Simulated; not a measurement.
**Charge state −1 of vanadium_Ca in CaC2 (C2/m)**

Aim: the structure, spin and electronic states of vanadium_Ca in CaC2 (C2/m) with charge −1. The model is a cell of 48 host atoms with 1 Ca taken out and 1 V put in.

Calculated with an electronic-structure code; plane-wave PAW DFT, LDA; relaxation and single points of a defect supercell at fixed charge in a uniform background.

## (1) Set-up

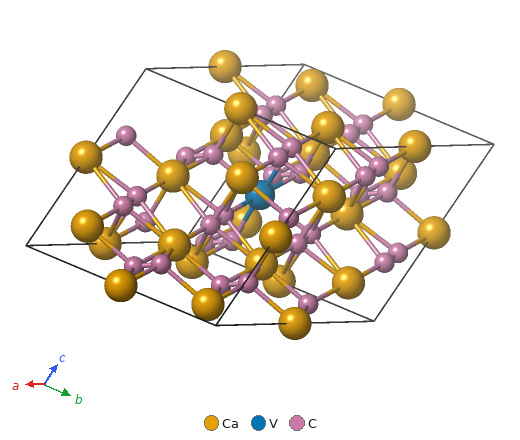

The starting structure, seen slightly off an axis (calcium orange, vanadium blue, carbon pink). Some periodic images of atoms are drawn too.

The cell holds 48 atoms: 15 Ca, 1 V and 32 C. Its edges and angles: a = 12.020 Å, b = 9.262 Å, c = 12.020 Å, α = 99.4°, β = 144.0°, γ = 94.8°. It derives from CaC2 (space group C2/m). Nearest the centre at fractional (0.627, 0.527, 0.401): V6 at 0.00 Å, C45 at 2.51 Å, C23 at 2.54 Å, C19 at 2.54 Å, C44 at 2.63 Å, C48 at 2.63 Å, C27 at 2.68 Å, C22 at 2.68 Å. The cell carries charge −1.

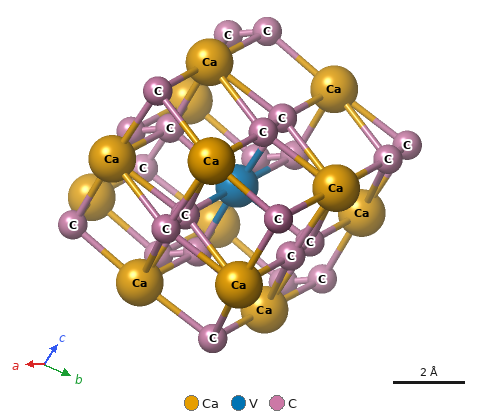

The atoms within 5 Å of the centre.

Screening for the image-charge correction: ε∞ = principal values (3.70, 4.21, 4.34), ε0 = principal values (8.41, 9.15, 10.14), from a response run on this crystal (DFPT, PBEsol) at that run's own cell.

The cell's shortest repeat is 7.4 Å.

## (2) Geometry, LDA

Each atom starts 0.08 Å or so off its site in a random direction: a symmetric start keeps its symmetry, and would miss off-centre moves and Jahn–Teller distortions. Forces are taken at the zone centre alone. The cell holds 1 electron more than the neutral one, with a uniform background that keeps it neutral on the whole.

Input file qm1.relax_smeared/input.yaml:

```yaml
crystal:
  lattice:
    - [-9.0656859, 3.71845014, 6.96194584]
    - [4.85255572, -3.71845014, 6.95712565]
    - [9.0656859, 3.71845014, -6.96194584]
  atoms:
    - { symbol: Ca, position: [0.12668746, 0.02747533, 0.40078786] }
    - { symbol: Ca, position: [0.12668746, 0.52747533, 0.90078786] }
    - { symbol: Ca, position: [0.37668746, 0.27747533, 0.90078786] }
    - { symbol: Ca, position: [0.37668746, 0.77747533, 0.40078786] }
    - { symbol: Ca, position: [0.62668746, 0.02747533, 0.90078786] }
    - { symbol: V, position: [0.62668746, 0.52747533, 0.40078786] }
    - { symbol: Ca, position: [0.87668746, 0.27747533, 0.40078786] }
    - { symbol: Ca, position: [0.87668746, 0.77747533, 0.90078786] }
    - { symbol: Ca, position: [0.12331254, 0.22252467, 0.09921214] }
    - { symbol: Ca, position: [0.12331254, 0.72252467, 0.59921214] }
    - { symbol: Ca, position: [0.37331254, 0.47252467, 0.59921214] }
    - { symbol: Ca, position: [0.37331254, 0.97252467, 0.09921214] }
    - { symbol: Ca, position: [0.62331254, 0.22252467, 0.59921214] }
    - { symbol: Ca, position: [0.62331254, 0.72252467, 0.09921214] }
    - { symbol: Ca, position: [0.87331254, 0.47252467, 0.09921214] }
    - { symbol: Ca, position: [0.87331254, 0.97252467, 0.59921214] }
    - { symbol: C, position: [0.03294441, 0.07335508, 0.54041067] }
    - { symbol: C, position: [0.03294441, 0.57335508, 0.04041067] }
    - { symbol: C, position: [0.28294441, 0.32335508, 0.04041067] }
    - { symbol: C, position: [0.28294441, 0.82335508, 0.54041067] }
    - { symbol: C, position: [0.53294441, 0.07335508, 0.04041067] }
    - { symbol: C, position: [0.53294441, 0.57335508, 0.54041067] }
    - { symbol: C, position: [0.78294441, 0.32335508, 0.54041067] }
    - { symbol: C, position: [0.78294441, 0.82335508, 0.04041067] }
    - { symbol: C, position: [0.21705559, 0.17664492, 0.95958933] }
    - { symbol: C, position: [0.21705559, 0.67664492, 0.45958933] }
    - { symbol: C, position: [0.46705559, 0.42664492, 0.45958933] }
    - { symbol: C, position: [0.46705559, 0.92664492, 0.95958933] }
    - { symbol: C, position: [0.71705559, 0.17664492, 0.45958933] }
    - { symbol: C, position: [0.71705559, 0.67664492, 0.95958933] }
    - { symbol: C, position: [0.96705559, 0.42664492, 0.95958933] }
    - { symbol: C, position: [0.96705559, 0.92664492, 0.45958933] }
    - { symbol: C, position: [0.02971284, 0.25503965, 0.22532681] }
    - { symbol: C, position: [0.02971284, 0.75503965, 0.72532681] }
    - { symbol: C, position: [0.27971284, 0.00503965, 0.22532681] }
    - { symbol: C, position: [0.27971284, 0.50503965, 0.72532681] }
    - { symbol: C, position: [0.52971284, 0.25503965, 0.72532681] }
    - { symbol: C, position: [0.52971284, 0.75503965, 0.22532681] }
    - { symbol: C, position: [0.77971284, 0.00503965, 0.72532681] }
    - { symbol: C, position: [0.77971284, 0.50503965, 0.22532681] }
    - { symbol: C, position: [0.22028716, 0.49496035, 0.77467319] }
    - { symbol: C, position: [0.22028716, 0.99496035, 0.27467319] }
    - { symbol: C, position: [0.47028716, 0.24496035, 0.77467319] }
    - { symbol: C, position: [0.47028716, 0.74496035, 0.27467319] }
    - { symbol: C, position: [0.72028716, 0.49496035, 0.27467319] }
    - { symbol: C, position: [0.72028716, 0.99496035, 0.77467319] }
    - { symbol: C, position: [0.97028716, 0.24496035, 0.27467319] }
    - { symbol: C, position: [0.97028716, 0.74496035, 0.77467319] }
  host:
    repeats: [1, 1, 1]
    atoms:
      - { symbol: Ca, position: [0.12668746, 0.02747533, 0.40078786] }
      - { symbol: Ca, position: [0.12668746, 0.52747533, 0.90078786] }
      # ... 46 more atoms of the perfect host
total_charge: -1
basis:
  ecutwfc: 420
  xc_grid: 2
hamiltonian:
  xc: lda
kpoints:
  mp_grid: { grid: [1, 1, 1] }
scf:
  occupations: { method: fermi_dirac, width: 0.01 }
  max_iter: 80
output:
  forces: true
  charged_corrections:
    epsilon: [[4.32, 0.0, -0.05], [0.0, 3.7, 0.0], [-0.05, 0.0, 4.23]]
    static_epsilon: [[8.89, 0.0, 0.78], [0.0, 9.15, 0.0], [0.78, 0.0, 9.66]]
    defect_position: [0.626687, 0.527475, 0.400788]
relax:
  f_tol: 0.01
  max_steps: 80
  random_displacement: { amplitude: 0.08, seed: 7 }
checkpoint:
  write: "../qm1.relax_smeared.run"
  compress: false
  write_wavefunctions: true
  write_every: 100000
```

Command:

```console
$ dft run input.yaml --threads 4 --pin off --max-ram 7536MiB --backend cpu --events-out ev --progress --plain --runs-dir out
```

Numbers of over 12 decimals in the logs are rounded to 6 here.

Log:

```text
[... repeated set-up lines and file paths are left out, and long positions are rounded to six places ...]
Engine: dft, x86_64-unknown-linux-gnu
Pseudopotentials: kind: paw
Pseudopotential: Ca, paw, valence charge 10, recommended cutoff 420 eV (normal), Ca.paw
Pseudopotential: V, paw, valence charge 13, recommended cutoff 420 eV (normal), V.paw
Pseudopotential: C, paw, valence charge 4, recommended cutoff 420 eV (normal), C.paw
Functional definition: SPW92
  exchange = slater_x
  correlation = pw_c
Crystal: 48 atoms, lattice volume = 720.296 Å³
Basis set: ecut = 420 eV, 14103 PW (Γ), exchange–correlation on 162×128×162 points (8 copies of the dense FFT grid, shifted against one another)
Bands: 194, of which v1, the nominal top of the filled ones, is band 146 counted from 1 (145 counted from 0)
Symmetry: 1 space group operations
k-points: 1
Non-local potential: Ca, projectors of the file, l = 0: 3, l = 1: 2, l = 2: 2
Non-local potential: V, projectors of the file, l = 0: 3, l = 1: 2, l = 2: 3, l = 3: 1
Non-local potential: C, projectors of the file, l = 0: 2, l = 1: 2, l = 2: 1
PAW form: soft (Blöchl's): semilocal exchange-correlation on the pseudo side does not see the compensation charge
PAW frozen core: Ca, regenerated for the run's functional, and the local potential with it (the file was generated under x = pbe(κ = 0.804, μ = 0.219515), c = pbe(β = 0.066725))
PAW frozen core: V, regenerated for the run's functional, and the local potential with it (the file was generated under x = pbe(κ = 0.804, μ = 0.219515), c = pbe(β = 0.066725))
PAW frozen core: C, regenerated for the run's functional, and the local potential with it (the file was generated under x = pbe(κ = 0.804, μ = 0.219515), c = pbe(β = 0.066725))
PAW one-centre angular grid: Ca, 110 points (default); XC on 64 Gauss nodes
PAW one-centre angular grid: V, 590 points (default); XC on 64 Gauss nodes
PAW one-centre angular grid: C, 110 points (default); XC on 64 Gauss nodes
Initial density: superposition of atomic densities (neutral atoms scaled as one to the charged cell's electrons: chi_scale 0, normalization atom), corrected by the library's trained network
Initial wavefunctions: pseudopotential atomic-orbital guess
Functional: x = slater, c = lda
SCF iter   1: F=—  HF=-37206.700729 eV  |F-HF|=—  |Δ(HF+E_count)|=         —  Δρ=1.86e-2  dr2=1.80e0  ethr=1.77e-3  ⟨swp⟩=6.0  Hψ=781  notcnv=0  defer=20
preconditioner: auto → Resta (q_TF=auto, 2.347 Å⁻¹)  ε∞=3.5  [insulator: Δε(μ)=0.158 eV  Ē_g=14.062 eV  σ=0.010 eV  W_gap=1.00  n_scr=162 (ndim 8)  ℏωp=22.1 eV  f_vac=0.000  D(μ)=0.15/eV (n_scr^D=0)  ε∞_Penn≈3.5]
SCF iter   2: F=—  HF=-37206.553413 eV  |F-HF|=—  |Δ(HF+E_count)|=   1.47e-1  Δρ=2.57e-2  dr2=2.94e0  ethr=6.16e-4  ⟨swp⟩=2.0  Hψ=377  notcnv=0  defer=41
SCF iter   3: F=—  HF=-37206.320302 eV  |F-HF|=—  |Δ(HF+E_count)|=   2.33e-1  Δρ=1.28e-2  dr2=5.79e-1  ethr=6.16e-4  ⟨swp⟩=2.0  Hψ=306  notcnv=0  defer=41
SCF iter   4: F=—  HF=-37206.222356 eV  |F-HF|=—  |Δ(HF+E_count)|=   9.79e-2  Δρ=8.80e-3  dr2=2.61e-1  ethr=1.98e-4  ⟨swp⟩=2.0  Hψ=162  notcnv=0  defer=41
SCF iter   5: F=—  HF=-37206.212951 eV  |F-HF|=—  |Δ(HF+E_count)|=   9.40e-3  Δρ=9.68e-3  dr2=2.69e-1  ethr=8.93e-5  ⟨swp⟩=2.0  Hψ=229  notcnv=0  defer=41
SCF iter   6: F=—  HF=-37206.206798 eV  |F-HF|=—  |Δ(HF+E_count)|=   6.15e-3  Δρ=6.35e-3  dr2=1.15e-1  ethr=8.93e-5  ⟨swp⟩=2.0  Hψ=154  notcnv=0  defer=41
SCF iter   7: F=—  HF=-37206.201399 eV  |F-HF|=—  |Δ(HF+E_count)|=   5.40e-3  Δρ=3.23e-3  dr2=3.55e-2  ethr=3.95e-5  ⟨swp⟩=2.0  Hψ=162  notcnv=0  defer=41
SCF iter   8: F=—  HF=-37206.200057 eV  |F-HF|=—  |Δ(HF+E_count)|=   1.34e-3  Δρ=2.07e-3  dr2=1.38e-2  ethr=1.22e-5  ⟨swp⟩=1.0  Hψ=153  notcnv=0  defer=41
SCF iter   9: F=—  HF=-37206.201045 eV  |F-HF|=—  |Δ(HF+E_count)|=   9.87e-4  Δρ=4.17e-3  dr2=6.41e-2  ethr=4.74e-6  ⟨swp⟩=2.0  Hψ=156  notcnv=0  defer=41  recentre
SCF iter  10: F=—  HF=-37206.199019 eV  |F-HF|=—  |Δ(HF+E_count)|=   2.03e-3  Δρ=1.20e-3  dr2=5.84e-3  ethr=4.74e-6  ⟨swp⟩=1.0  Hψ=153  notcnv=0  defer=41
SCF iter  11: F=—  HF=-37206.198924 eV  |F-HF|=—  |Δ(HF+E_count)|=   9.50e-5  Δρ=8.58e-4  dr2=3.22e-3  ethr=2.00e-6  ⟨swp⟩=1.0  Hψ=153  notcnv=0  defer=41
SCF iter  12: F=—  HF=-37206.198854 eV  |F-HF|=—  |Δ(HF+E_count)|=   6.99e-5  Δρ=3.41e-4  dr2=5.07e-4  ethr=1.10e-6  ⟨swp⟩=1.0  Hψ=153  notcnv=0  defer=41
SCF iter  13: F=—  HF=-37206.198749 eV  |F-HF|=—  |Δ(HF+E_count)|=   1.05e-4  Δρ=4.27e-5  dr2=7.23e-6  ethr=1.74e-7  ⟨swp⟩=1.0  Hψ=194  notcnv=0  defer=41
SCF iter  14: F=—  HF=-37206.198749 eV  |F-HF|=—  |Δ(HF+E_count)|=   5.61e-7  Δρ=8.27e-5  dr2=2.08e-5  ethr=2.48e-9  ⟨swp⟩=2.0  Hψ=300  notcnv=0  defer=41
SCF iter  15: F=—  HF=-37206.198748 eV  |F-HF|=—  |Δ(HF+E_count)|=   8.94e-7  Δρ=8.66e-5  dr2=1.95e-5  ethr=2.48e-9  ⟨swp⟩=2.0  Hψ=300  notcnv=0  defer=41
SCF iter  16: F=-37206.198747 eV  HF=-37206.198747 eV  |F-HF|=6.99e-7  |Δ(HF+E_count)|=   8.18e-7  Δρ=1.40e-5  dr2=8.12e-7  ethr=8.56e-10  ⟨swp⟩=2.0  Hψ=373  notcnv=0
SCF 1 converged in 16 iterations: F = -37206.198747 eV  dr2 = 8.12e-7
  greatest PAW one-centre occupation: 0.999 electrons in one spin orbital (limit 2), on the V atom at site 5 (counted from 0), in its partial waves of l = 0
relax step   1: F+E_penalty+E_count = -37206.19874671 eV  Δ(F+E_penalty+E_count) = +0.000e0 eV  max|allowed force component| = 7.566e0 eV/Å  Δτ_max = 0.0000 Å  (16 SCF iters, dr2 threshold 2.50e-6 eV, accepted)
[... the SCF cycles and remarks between the steps are left out from here to the last step ...]
relax step   2: F+E_penalty+E_count = -37210.07773141 eV  Δ(F+E_penalty+E_count) = -3.879e0 eV  max|allowed force component| = 1.294e0 eV/Å  Δτ_max = 0.1996 Å  (12 SCF iters, dr2 threshold 1.00e-4 eV, accepted)
relax step   3: F+E_penalty+E_count = -37210.97525683 eV  Δ(F+E_penalty+E_count) = -8.975e-1 eV  max|allowed force component| = 1.124e0 eV/Å  Δτ_max = 0.1950 Å  (10 SCF iters, dr2 threshold 1.00e-4 eV, accepted)
relax step   4: F+E_penalty+E_count = -37211.34485750 eV  Δ(F+E_penalty+E_count) = -3.696e-1 eV  max|allowed force component| = 9.560e-1 eV/Å  Δτ_max = 0.1985 Å  (11 SCF iters, dr2 threshold 7.90e-5 eV, accepted)
relax step   5: F+E_penalty+E_count = -37211.46890091 eV  Δ(F+E_penalty+E_count) = -1.240e-1 eV  max|allowed force component| = 5.357e-1 eV/Å  Δτ_max = 0.1073 Å  (12 SCF iters, dr2 threshold 1.00e-4 eV, accepted)
relax step   6: F+E_penalty+E_count = -37211.53456875 eV  Δ(F+E_penalty+E_count) = -6.567e-2 eV  max|allowed force component| = 1.110e0 eV/Å  Δτ_max = 0.2000 Å  (11 SCF iters, dr2 threshold 9.01e-5 eV, accepted)
[...]
relax step  27: F+E_penalty+E_count = -37212.75367500 eV  Δ(F+E_penalty+E_count) = -4.010e-1 eV  max|allowed force component| = 1.430e0 eV/Å  Δτ_max = 0.2000 Å  (6 SCF iters, dr2 threshold 1.00e-4 eV, accepted)
relax step  28: F+E_penalty+E_count = -37213.13424912 eV  Δ(F+E_penalty+E_count) = -3.806e-1 eV  max|allowed force component| = 1.468e0 eV/Å  Δτ_max = 0.1940 Å  (6 SCF iters, dr2 threshold 1.00e-4 eV, accepted)
relax step  29: F+E_penalty+E_count = -37213.26177591 eV  Δ(F+E_penalty+E_count) = -1.275e-1 eV  max|allowed force component| = 2.694e-1 eV/Å  Δτ_max = 0.1538 Å  (6 SCF iters, dr2 threshold 1.00e-4 eV, accepted)
relax step  30: F+E_penalty+E_count = -37213.26007591 eV  Δ(F+E_penalty+E_count) = +1.700e-3 eV  max|allowed force component| = 3.367e-1 eV/Å  Δτ_max = 0.1162 Å  (6 SCF iters, dr2 threshold 4.54e-6 eV, rejected (line search))
relax step  31: F+E_penalty+E_count = -37213.30413801 eV  Δ(F+E_penalty+E_count) = -4.236e-2 eV  max|allowed force component| = 9.145e-2 eV/Å  Δτ_max = 0.0566 Å  (7 SCF iters, accepted)
relax step  32: F+E_penalty+E_count = -37213.30381943 eV  Δ(F+E_penalty+E_count) = +3.186e-4 eV  max|allowed force component| = 2.167e-1 eV/Å  Δτ_max = 0.0316 Å  (6 SCF iters, dr2 threshold 5.23e-7 eV, rejected (line search))
relax step  33: F+E_penalty+E_count = -37213.30810475 eV  Δ(F+E_penalty+E_count) = -3.967e-3 eV  max|allowed force component| = 3.352e-2 eV/Å  Δτ_max = 0.0154 Å  (6 SCF iters, accepted)
relax step  34: F+E_penalty+E_count = -37213.30935627 eV  Δ(F+E_penalty+E_count) = -1.252e-3 eV  max|allowed force component| = 7.749e-3 eV/Å  Δτ_max = 0.0237 Å  (6 SCF iters, dr2 threshold 1.29e-7 eV, accepted)
iter 1 solved again at ethr=5.08e-12 eV; its pass at ethr=3.10e-3 eV (dr2=1.48e-8 eV) is discarded
SCF iter   1: F=—  HF=-37213.309356 eV  |F-HF|=—  |Δ(HF+E_count)|=         —  Δρ=1.43e-6  dr2=1.48e-8  ethr=5.08e-12  ⟨swp⟩=1.0  Hψ=542  notcnv=0  defer=42
iter 2 did not close the SCF: its close was put off for the readings that it lacked (scf_convergence_deferred on its scf_iter line)
SCF iter   2: F=-37213.309356 eV  HF=-37213.309356 eV  |F-HF|=2.18e-10  |Δ(HF+E_count)|=  6.26e-10  Δρ=6.70e-7  dr2=3.59e-9  ethr=5.07e-12  ⟨swp⟩=2.0  Hψ=297  notcnv=0  defer=42
iter 3 did not close the SCF: its close was put off for the readings that it lacked (scf_convergence_deferred on its scf_iter line)
SCF iter   3: F=-37213.309356 eV  HF=-37213.309356 eV  |F-HF|=7.28e-12  |Δ(HF+E_count)|=  6.04e-10  Δρ=2.23e-7  dr2=4.89e-10  ethr=1.23e-12  ⟨swp⟩=2.0  Hψ=245  notcnv=0  defer=42
iter 4 did not close the SCF: its close was put off for the readings that it lacked (scf_convergence_deferred on its scf_iter line)
SCF iter   4: F=-37213.309356 eV  HF=-37213.309356 eV  |F-HF|=0.00e0  |Δ(HF+E_count)|=  6.55e-11  Δρ=3.58e-8  dr2=8.39e-12  ethr=1.00e-12  ⟨swp⟩=1.0  Hψ=152  notcnv=0  defer=42
iter 5 did not close the SCF: its close was put off for the readings that it lacked (scf_convergence_deferred on its scf_iter line)
SCF iter   5: F=-37213.309356 eV  HF=-37213.309356 eV  |F-HF|=7.28e-12  |Δ(HF+E_count)|=  7.28e-12  Δρ=1.34e-8  dr2=1.20e-12  ethr=1.00e-12  ⟨swp⟩=1.0  Hψ=152  notcnv=0  defer=42
SCF iter   6: F=-37213.309356 eV  HF=-37213.309356 eV  |F-HF|=1.46e-11  |Δ(HF+E_count)|=    0.00e0  Δρ=7.84e-9  dr2=3.78e-13  ethr=1.00e-12  ⟨swp⟩=1.0  Hψ=350  notcnv=0
SCF 35 converged in 6 iterations: F = -37213.309356 eV  dr2 = 3.78e-13
relax step  35: F+E_penalty+E_count = -37213.30935628 eV  Δ(F+E_penalty+E_count) = -4.824e-9 eV  max|allowed force component| = 7.734e-3 eV/Å  Δτ_max = 0.0000 Å  (6 SCF iters, accepted)
NSCF: frozen V_eff on 1 k-points
the band table was solved once a step of the walk had ended and its energy, with any forces and stress, was formed, with the checks that follow a solve (888 applications of the Hamiltonian). They found nothing against the state; [...]
SCF converged after 6 iterations
Free energy (F): -37213.309356 eV
Harris-Foulkes:  -37213.309356 eV  (|F-HF|=1.46e-11)
Internal energy: -37213.309356 eV  (E = F + TS)
E sigma→0 (E₀):  -37213.309356 eV
Fermi energy:    6.897396 eV
--- Per-component energies (eV) ---
  E_band       = -2428.348715
  E_kinetic    = 7297.752435
  E_local      = -16445.662826  (includes V_loc(G=0)·N_el)
  E_nonlocal   = 1892.540855
  E_hartree    = 5415.110949
  E_xc         = -3670.674840
  E_vxc        = -4594.591748  (∫ρ·V_xc dr)
  E_paw        = -16227.260260  (= ΣΔE_a)
  E_vpaw       = -1408.609751  (= ΣTr[D̂ρ^β])
  E_aug_tail   = 0.000420  (compensation charges beyond the density's cutoff)
  E_ewald      = -15481.720365
  E_core_change = 6.604277  (= ΣΔE_core)
  E_smearing   = -0.000000  (= −TS)
  E_closure    = -0.000000  (closes the sum)
  E_deformation_potential = -14.973274  (in the stress; not in F)
  Σ components = -37213.309356   (vs F -37213.309356, Δ=0.00e0)
--- Forces (eV/Å), atoms counted from 1 ---
  atom   1  Ca    -0.00020698     0.00014131     0.00130847
  atom   2  Ca     0.00541715     0.00066764     0.00009660
  [... 3 atoms left out ...]
  atom   6  V      0.00155999    -0.00523774     0.00256026
  [... 12 atoms left out ...]
  atom  19  C      0.00131115     0.00048137    -0.00158203
  [... 2 atoms left out ...]
  atom  22  C     -0.00084449     0.00036515     0.00106141
  atom  23  C     -0.00028251     0.00108245    -0.00379082
  [... 3 atoms left out ...]
  atom  27  C      0.00457792    -0.00057359    -0.00445176
  [... 6 atoms left out ...]
  atom  34  C      0.00089280     0.00208794     0.00119597
  [... 3 atoms left out ...]
  atom  38  C      0.00455878    -0.00165294    -0.00076144
  [... 5 atoms left out ...]
  atom  44  C     -0.00166368     0.00574093    -0.00216674
  atom  45  C      0.00621462     0.00227756    -0.00517710
  [... 2 atoms left out ...]
  atom  48  C      0.00077685    -0.00108353     0.00234175
  max |Σ_I F_I| component: 3.56e-6 eV/Å
--- Charged-cell corrections in eV (Makov–Payne, q = -1.000 e, ε = [[8.890, 0.000, 0.780], [0.000, 9.150, 0.000], [0.780, 0.000, 9.660]]) ---
  F (periodic)     = -37213.309356  (uncorrected; the corrections below are reported, never added to it)
  E_corr1          = +0.230997  (monopole, q²α_M/2ε̄L, of the cell on which ε is isotropic)
  F Makov-Payne    = -37213.078359  (F + E_corr1; no measured alignment; for a localised charge, not one spread in a band: unchecked)
  no potential alignment in this run, which stands beside a crystal: run the host's input off dft write-host-input, and read the two finished runs by dft place-levels (neither reads a slab, a wire or a sheet, whose cell leaves a vacuum)
--- Band table (eV) ---
  k-point 0: bands = ["-56.6384", "-33.6304", "-33.6193", "-33.5818", [... 186 left out ...] "11.4082", "11.4820", "11.5860", "11.5905"]
--- Relaxed structure (35 steps of the walk, 30 accepted, 0 SCFs on fresh bases) ---
  F+E_penalty+E_count = -37213.30935628 eV   max|allowed force component| = 7.734e-3 eV/Å
  atoms:
    - { symbol: Ca, position: [0.123552, 0.023816, 0.397102] }
    - { symbol: Ca, position: [0.121168, 0.509660, 0.885002] }
    [... 3 atoms left out ...]
    - { symbol: V, position: [0.604451, 0.500071, 0.392506] }
    [... 12 atoms left out ...]
    - { symbol: C, position: [0.349747, 0.324620, 0.109623] }
    [... 2 atoms left out ...]
    - { symbol: C, position: [0.549139, 0.577954, 0.525311] }
    - { symbol: C, position: [0.711945, 0.324677, 0.471841] }
    [... 3 atoms left out ...]
    - { symbol: C, position: [0.476169, 0.426041, 0.446817] }
    [... 6 atoms left out ...]
    - { symbol: C, position: [0.060861, 0.784211, 0.798070] }
    [... 3 atoms left out ...]
    - { symbol: C, position: [0.483055, 0.784162, 0.220059] }
    [... 5 atoms left out ...]
    - { symbol: C, position: [0.523957, 0.673909, 0.284901] }
    - { symbol: C, position: [0.698575, 0.502651, 0.300702] }
    [... 2 atoms left out ...]
    - { symbol: C, position: [0.885769, 0.673949, 0.646828] }
```

Run time: 76 s. Hardware: 4 threads of Intel Xeon Platinum 8488C (Sapphire Rapids), shared host; peak memory 0.89 GiB; 4.4 min of CPU time.

(Continued in part 2 of 2.)

[Logs are printed without paths, hosts, clocks, repeated set-up lines and the standing remarks that a program may print on its own settings, such as how far it seeks lower states.]

[Hosts, paths, dates, database ids (printed as entryN), source tags and the programs' standing remarks are cut or masked in the printed files.]

[A defect's name tells the site on which it was built; relaxed atoms can leave that site.]

[For some hosts the program warned that the k-mesh of the response run may be too coarse for force constants and the static dielectric constant; such warnings are not shown here.]
